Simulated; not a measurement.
# How the atoms sit in HfTe₃

HfTe₃, monoclinic, space group P2₁/m (No. 11); a = 5.905 Å, b = 3.902 Å, c = 10.175 Å and β = 98.0°. The picture shows the structure after relaxing cell and atoms with r²SCAN with rVV10 dispersion.

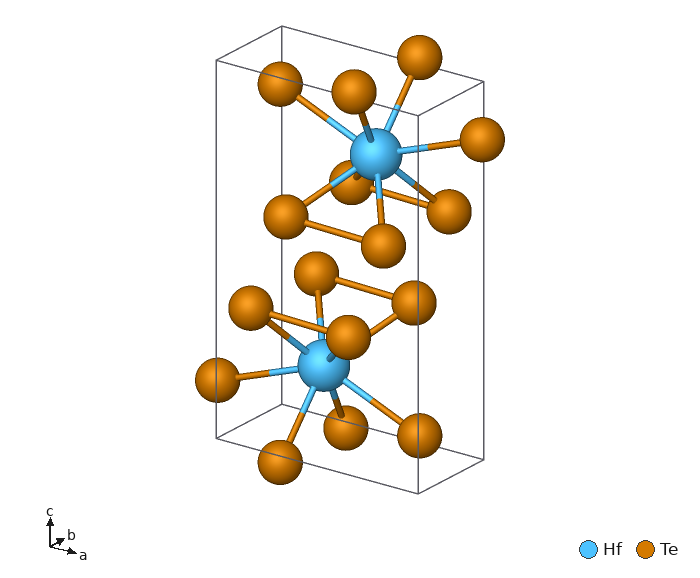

The frame is the conventional cell. Atoms beyond the cell are drawn where they complete the neighbours of those inside.

Around each Hf lie eight Te, six at 2.92–2.94 Å and two at 3.16–3.19 Å. The bonds drawn link the atoms into layers; none run from one layer to the next.

The conventional cell holds 2 formula units in 232.2 Å³, which makes a density of 8.03 g/cm³.

Run time: 21 min on 4 threads of Arm Neoverse N1, shared host (cell relaxation, r2SCAN+rVV10, HfTe3, 8 atoms, k-mesh 6×8×4, cutoff 500 eV).
